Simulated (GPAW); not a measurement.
The O K edge of atom 2 in Li2TiO3 (Immm), with 2 Ti at 1.99 Å, 2 Li at 2.00 Å and 2 Li at 2.22 Å (distorted octahedral, site symmetry mm2), was computed in 2 ways: full core hole (charged cell) and no core hole. Program and functional: GPAW, LDA + U, Gaussian full width 0.9 eV up to 4 eV, rising linearly to 3.5 eV at 25 eV; cells of 6 and 12 atoms (the run without a hole in the smaller).

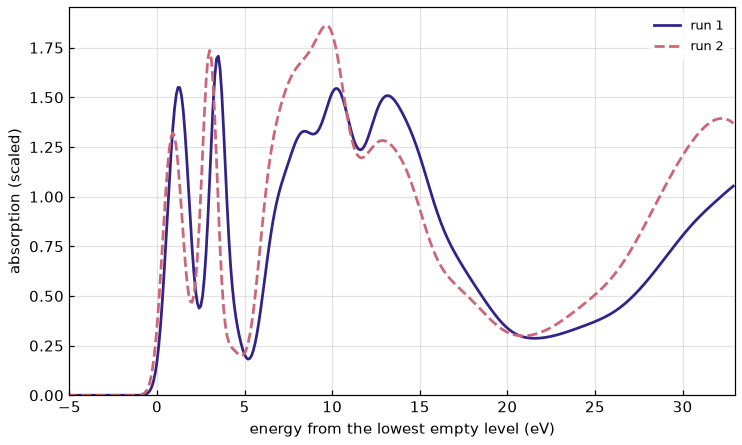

Each run is counted from its own lowest empty level or Fermi level and scaled to a mean of 1 over its first 20 eV.

Q: Which run is which?

Run 1: no core hole (area from −2 to 6 eV 4.9, main maxima 1.2 eV (1.55), 3.5 eV (1.71), 10.2 eV (1.54) and 13.2 eV (1.51)). Run 2: full core hole (charged cell) (area from −2 to 6 eV 4.6, main maxima 0.9 eV (1.32), 3.0 eV (1.74), 9.7 eV (1.86) and 12.9 eV (1.28)). With each curve scaled to its own mean, the area from −2 to 6 eV with the hole is 4.6 against 4.9, and the centre of weight from −1 to 20 eV moves by -0.4 eV (first and strongest maxima below 20 eV: 1.2 eV (1.55), 3.5 eV (1.71) and 10.2 eV (1.54) without the hole, 0.9 eV (1.32), 3.0 eV (1.74) and 9.7 eV (1.86) with it); the shape changes all the same, by 30 % r.m.s.

Wall times of the underlying runs (GPAW, LDA+U, Li2TiO3, cutoff 500 eV), all on 2 MPI ranks of Arm Neoverse V1, shared host:

| run | atoms | k-mesh | spectrum's k-mesh | empty bands | core hole | wall time |
| --- | --- | --- | --- | --- | --- | --- |
| SCF | 6 | 10×10×10 | – | – | – | 2.4 min |
| core-level spectrum | 6 | 10×10×10 | 9×9×9 | 40 | – | 11 min |
| core-level spectrum | 12 | 4×4×4 | 5×5×5 | 77 | FCH | 5.3 min |

[Hosts, paths, dates, database ids (printed as entryN), source tags and the programs' standing remarks are cut or masked in the printed files.]

[Lists of maxima count a maximum above −3 eV only where it reaches 4 % of the highest in the window and stands out from its surroundings by 2 % of it (1.5 % where it reaches 55 %); shoulders and weaker maxima are passed over, and of the rest the first, up to two pre-edge ones and the few strongest are named.]
